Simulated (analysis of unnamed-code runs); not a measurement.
# Polaron hop: hole on Cl in Na₂MgCl₄

In Na₂MgCl₄ (Pbam) one electron was removed, and the hole traps itself on a Cl atom with the lattice distorted round it. The picture follows the energy (PBEsol+U, 84 atoms) while all atoms move in a straight line from the structure with the hole on one atom to that with it on another, 4.1 Å away, keeping the lowest state found at each point.

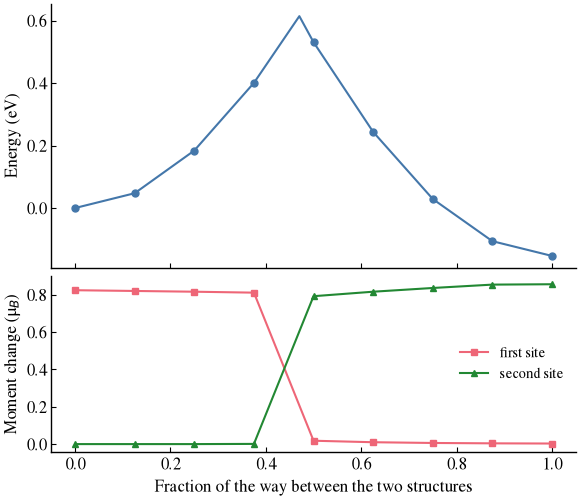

The energy rises to about 0.61 eV, where the state with the hole on the first atom crosses that with it on the second, 0.47 of the way along and the end lies 0.15 eV below the start. At the start the hole sits on the first Cl atom, whose moment differs from that in the host by 0.82 μB; at the end it sits on the second. The straight line between the structures isn't the lowest path, and only a few of its points were run, so this is a rough figure for the barrier. Both the trapping and the barrier depend on the U that was chosen. A hole shared by two neighbouring anions wasn't compared. Whether Na₂MgCl₄ takes this structure at room conditions isn't tested here.

Unless a measurement is named, the values are calculated.

Measured cost of this study's runs, whether or not they are used above (Na2MgCl4, 84 atoms, k-mesh 1×1×1, cutoff 420 eV), all on 8 threads of Arm Neoverse V2, shared host:

| run | level | charge | runs | wall time |
| --- | --- | --- | --- | --- |
| relaxation of atoms | PBEsol+U | 0 | 1 | 37 s |
| relaxation of atoms | PBEsol+U, spin-polarised | +1 | 2 | 3.8 to 13 min each |
| SCF, from a saved state | PBEsol+U, spin-polarised | +1 | 10 | 45 s to 6 min each |
| SCF | PBEsol+U, spin-polarised | +1 | 1 | 54 s |

Each time is that of one step. Some steps read the files of earlier runs, which need not all be listed here.
